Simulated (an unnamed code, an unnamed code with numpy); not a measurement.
# ZnCdSe2: band edges against volume, part 4 of 4

Wanted: the band edges of ZnCdSe2 over a range of volumes. The cell was relaxed beforehand at this level; its volume lies 5.9 % under that of the starting entry.

unnamed code; DFT PBEsol, scalar-relativistic, plane waves, PAW.

So far, gap on the ground-state mesh (eV): step 2 (tight relaxation) 0.629; step 5 (effective masses, V/V0 1.06) 0.505; step 8 (curvature at the band edges, V/V0 1.03) 0.566; step 11 (curvature at the band edges, V/V0 0.97) 0.694; step 14 (effective masses, V/V0 0.94) 0.761.

**17. Curvature at the band edges, V/V0 0.9**

input.yaml reads:

```yaml
crystal:
  lattice:
    - [1.9866444533, 1.1469897099, 6.6202505883]
    - [-1.9866444533, 1.1469897099, 6.6202505883]
    - [0.0, -2.2939794198, 6.6202505883]
  atoms:
    - { symbol: Zn, position: [0.5012753616, 0.5012753616, 0.5012753616] }
    - { symbol: Cd, position: [0.9967022107, 0.9967022107, 0.9967022107] }
    - { symbol: Se, position: [0.8694138933, 0.8694138933, 0.8694138933] }
    - { symbol: Se, position: [0.3826085342, 0.3826085342, 0.3826085342] }
kpoints:
  mp_grid: { grid: [12, 12, 12] }
hamiltonian:
  xc: pbesol
scf:
  occupations: { method: gaussian, width: 0.01 }
  n_extra_bands: 10
output:
  eigenvalues: true
  eigenstates:
    kpoints:
      - [0.0, 0.0, 0.0]
      - [0.002529474, -0.002529474, 0.0]
      - [0.001460393, 0.001460393, -0.002920785]
      - [0.008429165, 0.008429165, 0.008429165]
      - [0.002821262, -0.000755955, -0.002065307]
      - [0.000755955, -0.002821262, 0.002065307]
      - [0.007748928, 0.004171711, 0.00596032]
      - [-0.004171711, -0.007748928, -0.00596032]
      [... 98 more points cut here ...]
checkpoint:
  read: start.run
  write: ck
  compress: false
  write_wavefunctions: false
  write_every: 100000
```

Started as:

```console
dft run input.yaml --threads 4 --pin off --max-ram 8192MiB --backend cpu --events-out ev --progress --plain --runs-dir out
```

Numbers of over 12 decimals in the logs are rounded to 6 here.

Output:

```text
[...]
Crystal: 4 atoms, lattice volume = 90.512 Å³
Basis set: ecut = 420 eV, 1775 PW (Γ), FFT grids on a1−a3, a2−a3, a3
Bands: 42, of which v1, the nominal top of the filled ones, is band 32 counted from 1 (31 counted from 0)
Symmetry: 6 space group operations
[...]
k-points: 189 of 1728 (time reversal used)
[...]
--- Band table (eV; the first three rows and the last of 189) ---
  k-point 0: bands = [... 28 lower, 7.7157, 8.6362, 8.9413, 8.9413, 9.7948, 11.5077, 14.4032, 14.4640, ... 6 higher]
  k-point 1: bands = [... 28 lower, 7.6300, 8.2695, 8.6199, 8.8206, 10.4225, 11.8812, 14.2391, 14.5870, ... 6 higher]
  k-point 2: bands = [... 28 lower, 7.2946, 7.4105, 8.3826, 8.5152, 11.2575, 12.5388, 13.9223, 14.5189, ... 6 higher]
  k-point 188: bands = [... 28 lower, 7.9276, 7.9276, 8.6377, 8.6377, 11.0539, 11.9815, 14.1402, 14.7712, ... 6 higher]
[key lines of the parts left out:]
SCF converged after 3 iterations
Free energy (F): -22315.551654 eV
Fermi energy:    9.368098 eV
```

Run time: 15 s. Hardware: 4 threads of Intel Xeon Platinum 8559C (Emerald Rapids), shared host; peak memory 0.85 GiB.

At V/V0 = 0.9 the gap is 0.85 eV, from Γ to Γ, against 0.76 eV (Γ to Γ) at 0.94.

**18. Another volume, V/V0 0.85**

The next volume of the series.

The cell differs from the one that the last finished run ended in (a 7.006 → 6.835 Å, b 7.006 → 6.835 Å, c 7.006 → 6.835 Å, α 32.9 → 33.3°, β 32.9 → 33.3°, γ 32.9 → 33.3°).

input.yaml reads:

```yaml
crystal:
  lattice:
    - [1.9557807134, 1.1291705214, 6.4513532794]
    - [-1.9557807134, 1.1291705214, 6.4513532794]
    - [0.0, -2.2583410428, 6.4513532794]
  atoms:
    - { symbol: Zn, position: [0.5005948249, 0.5005948249, 0.5005948249] }
    - { symbol: Cd, position: [0.9981002981, 0.9981002981, 0.9981002981] }
    - { symbol: Se, position: [0.8697771916, 0.8697771916, 0.8697771916] }
    - { symbol: Se, position: [0.3815276853, 0.3815276853, 0.3815276853] }
kpoints:
  mp_grid: { grid: [12, 12, 12] }
hamiltonian:
  xc: pbesol
scf:
  occupations: { method: gaussian, width: 0.02 }
output:
  forces: true
  stress: true
  eigenvalues: true
relax:
  adjacent_minimum: "off"
  f_tol: 0.001
  max_steps: 60
  cell: { stress_tol: 0.02, fix: [volume] }
```

Output:

```text
[...]
Crystal: 4 atoms, lattice volume = 85.483 Å³
Basis set: ecut = 420 eV, 1701 PW (Γ), FFT grids on a1−a3, a2−a3, a3, exchange–correlation on 54×54×96 points (8 copies of the dense FFT grid, shifted against one another)
Bands: 39, of which v1, the nominal top of the filled ones, is band 32 counted from 1 (31 counted from 0)
Symmetry: 6 space group operations
[...]
--- Relaxed structure (6 steps of the walk, 6 accepted, 1 SCFs on fresh bases) ---
[...]
cell:  # Å, volume = 85.4834 Å³
    - [1.943192, 1.121902, 6.535213]
    - [-1.943192, 1.121902, 6.535213]
    - [0, -2.243805, 6.535213]
  atoms:
    - { symbol: Zn, position: [0.501456, 0.501456, 0.501456] }
    - { symbol: Cd, position: [0.995786, 0.995786, 0.995786] }
    - { symbol: Se, position: [0.869379, 0.869379, 0.869379] }
    - { symbol: Se, position: [0.383379, 0.383379, 0.383379] }
[key lines of the parts left out:]
SCF converged after 7 iterations
Free energy (F): -22315.228505 eV
Fermi energy:    10.412217 eV
P = ⅓ Tr σ = 13.2819 GPa (132.819 kbar)
```

The job ended after 81 s (4 threads; peak memory 0.87 GiB).

The relaxation ends with a largest force component of 1.1e-4 eV/Å.

**19. Bands over the whole zone, V/V0 0.85**

input.yaml reads:

```yaml
crystal:
  lattice:
    - [1.9431919588, 1.1219024005, 6.5352128001]
    - [-1.9431919588, 1.1219024005, 6.5352128001]
    - [0.0, -2.243804801, 6.5352128001]
  atoms:
    - { symbol: Zn, position: [0.5014558547, 0.5014558547, 0.5014558547] }
    - { symbol: Cd, position: [0.9957857523, 0.9957857523, 0.9957857523] }
    - { symbol: Se, position: [0.8693790544, 0.8693790544, 0.8693790544] }
    - { symbol: Se, position: [0.3833793384, 0.3833793384, 0.3833793384] }
kpoints:
  mp_grid: { grid: [12, 12, 12] }
  band_path:
    path:
      - [[0.0, 0.0, 0.0], [-0.5, -0.5, -0.5], [-0.5, -0.18631381, -0.81368619]]
      - [[-0.18631381, 0.18631381, -0.5], [0.0, 0.0, -0.5], [0.0, 0.0, 0.0], [0.0, 0.34315691, -0.34315691]]
      - [[-0.34315691, 0.0, -0.65684309], [-0.5, 0.0, -0.5], [0.0, 0.0, 0.0]]
    npoints: 8
hamiltonian:
  xc: pbesol
scf:
  occupations: { method: gaussian, width: 0.01 }
  n_extra_bands: 10
output:
  eigenvalues: true
  boltztrap: { nscf_kmesh: [12, 12, 12] }
checkpoint:
  read: start.run
  write: ck
  compress: false
  write_wavefunctions: false
  write_every: 100000
```

Output:

```text
[...]
Crystal: 4 atoms, lattice volume = 85.483 Å³
Basis set: ecut = 420 eV, 1713 PW (Γ), FFT grids on a1−a3, a2−a3, a3
Bands: 42, of which v1, the nominal top of the filled ones, is band 32 counted from 1 (31 counted from 0)
Symmetry: 6 space group operations
[...]
k-points: 189 of 1728 (time reversal used)
[...]
--- Band table (eV; the first three rows and the last of 189) ---
  k-point 0: bands = [... 28 lower, 8.5748, 9.5328, 9.9272, 9.9272, 10.8970, 12.5936, 15.2692, 15.3922, ... 6 higher]
  k-point 1: bands = [... 28 lower, 8.4787, 9.2313, 9.5342, 9.7951, 11.5098, 12.9788, 15.1500, 15.4915, ... 6 higher]
  k-point 2: bands = [... 28 lower, 8.2125, 8.2333, 9.2784, 9.4636, 12.3331, 13.6083, 14.8639, 15.4764, ... 6 higher]
  k-point 188: bands = [... 28 lower, 8.8005, 8.8005, 9.5990, 9.5990, 12.1344, 13.1221, 15.0809, 15.6960, ... 6 higher]
[key lines of the parts left out:]
SCF converged after 3 iterations
Free energy (F): -22315.228534 eV
Fermi energy:    10.412114 eV
```

Wall time 20 s (4 threads); peak memory 0.82 GiB.

**20. Effective masses, V/V0 0.85**

input.yaml, the sections that differ from step 19:

```yaml
kpoints:
  mp_grid: { grid: [12, 12, 12] }
output:
  eigenvalues: true
  eigenstates:
    kpoints:
      - [0.0, 0.0, 0.0]
      - [0.002474149, -0.002474149, 0.0]
      - [0.001428451, 0.001428451, -0.002856901]
      - [0.008320891, 0.008320891, 0.008320891]
      - [0.002759554, -0.00073942, -0.002020134]
      - [0.00073942, -0.002759554, 0.002020134]
      - [0.007633246, 0.004134271, 0.005883759]
      - [-0.004134271, -0.007633246, -0.005883759]
      [... 98 more points cut here ...]
# crystal, hamiltonian, scf, checkpoint: as in step 19
```

Output:

```text
[...]
Crystal: 4 atoms, lattice volume = 85.483 Å³
Basis set: ecut = 420 eV, 1713 PW (Γ), FFT grids on a1−a3, a2−a3, a3
Bands: 42, of which v1, the nominal top of the filled ones, is band 32 counted from 1 (31 counted from 0)
Symmetry: 6 space group operations
[...]
k-points: 189 of 1728 (time reversal used)
[...]
--- Band table (eV; the first three rows and the last of 189) ---
  k-point 0: bands = [... 28 lower, 8.5748, 9.5328, 9.9272, 9.9272, 10.8970, 12.5936, 15.2692, 15.3922, ... 6 higher]
  k-point 1: bands = [... 28 lower, 8.4787, 9.2313, 9.5342, 9.7951, 11.5098, 12.9788, 15.1500, 15.4915, ... 6 higher]
  k-point 2: bands = [... 28 lower, 8.2125, 8.2333, 9.2784, 9.4636, 12.3331, 13.6083, 14.8639, 15.4764, ... 6 higher]
  k-point 188: bands = [... 28 lower, 8.8005, 8.8005, 9.5990, 9.5990, 12.1344, 13.1221, 15.0809, 15.6960, ... 6 higher]
[key lines of the parts left out:]
SCF converged after 3 iterations
Free energy (F): -22315.228534 eV
Fermi energy:    10.412114 eV
```

Run time: 15 s. Hardware: 4 threads; peak memory 0.81 GiB.

Principal masses from central differences at 0.008 and 0.03 1/Å; none where several bands meet, where no mass tensor could be fitted or where the gap at the point is too small for a parabola. Band extrema:

| band | point | k1 | k2 | k3 | valleys in the zone | degeneracy | E - E_VBM (eV) | direct gap there (eV) | m1 (m_e) | m2 (m_e) | m3 (m_e) | DOS mass of one valley (m_e) | conductivity mass (m_e) | non-parabolicity (1/eV) |
| --- | --- | --- | --- | --- | --- | --- | --- | --- | --- | --- | --- | --- | --- | --- |
| conduction | Γ | 0 | 0 | 0 | 1 | 1 | 0.9698 | 0.9698 | 0.0915 | 0.0915 | 0.0995 | 0.0941 | 0.094 | 0.92 |
| valence | Γ | 0 | 0 | 0 | 1 | 2 | 0 | 0.9698 | - | - | - | - | - | - |

At V/V0 = 0.85 the gap is 0.97 eV, from Γ to Γ, against 0.85 eV (Γ to Γ) at 0.9.

**21. The series**

This step: DFT PBEsol, scalar-relativistic, plane waves, PAW (unnamed code with numpy post-processing).

Series, by row:

| V/V0 | pressure (GPa) | gap (eV) | VBM | CBM | electron conductivity mass (m_e) | hole conductivity mass (m_e) |
| --- | --- | --- | --- | --- | --- | --- |
| 1.06 | -2.89 | 0.505 | Γ | Γ | 0.0559 | 0.816 |
| 1.03 | -1.57 | 0.5658 | Γ | Γ | 0.0613 | 0.783 |
| 0.97 | 1.85 | 0.6938 | Γ | Γ | 0.0721 | 0.722 |
| 0.94 | 4.03 | 0.7611 | Γ | Γ | 0.0775 | 0.694 |
| 0.9 | 7.58 | 0.8534 | Γ | Γ | 0.085 | 0.659 |
| 0.85 | 13.28 | 0.9698 | Γ | Γ | 0.094 | 0.62 |

Table of gap by pressure:

| pressure (GPa) | gap (eV) |
| --- | --- |
| -2.89 | 0.505 |
| -1.57 | 0.566 |
| 1.85 | 0.694 |
| 4.03 | 0.761 |
| 7.58 | 0.853 |
| 13.28 | 0.970 |

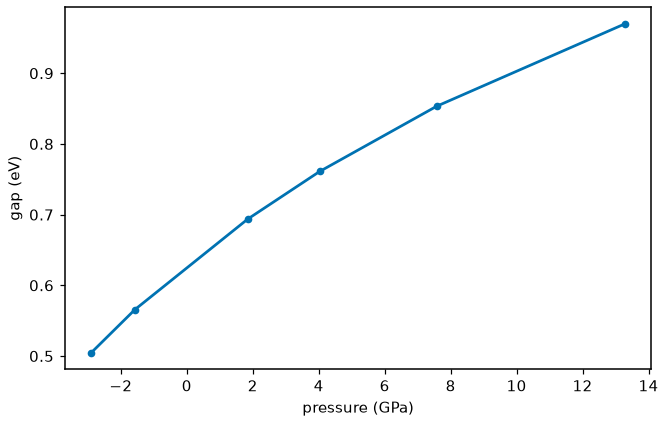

Gap, plotted against pressure.

**22. Results**

```
V/V0, first and last                             : 1.06 and 0.85
pressure (GPa), first and last                   : -2.89 and 13.28
gap (eV), first and last                         : 0.505 and 0.9698
electron conductivity mass (m_e), first and last : 0.0559 and 0.094
hole conductivity mass (m_e), first and last     : 0.816 and 0.62
```

What this shows: A parabola through the 4 points from -2.9 to 4.0 GPa with the conduction minimum at Γ gives a gap of 0.63 eV and a slope of 38 meV/GPa at zero pressure. The gap opens with pressure over the whole range. A real crystal may change phase within this range. Semilocal functionals usually give gaps that are too small, and light masses that are too light along with them. Spin–orbit coupling is left out, which can shift and split bands of the heavier elements.

[Launcher and loader lines and one remark on files are left out of these logs.]

[Logs are printed without paths, hosts, clocks, repeated set-up lines and the standing remarks that a program may print on its own settings, such as how far it seeks lower states.]

[Hosts, paths, dates, database ids (printed as entryN), source tags and the programs' standing remarks are cut or masked in the printed files.]
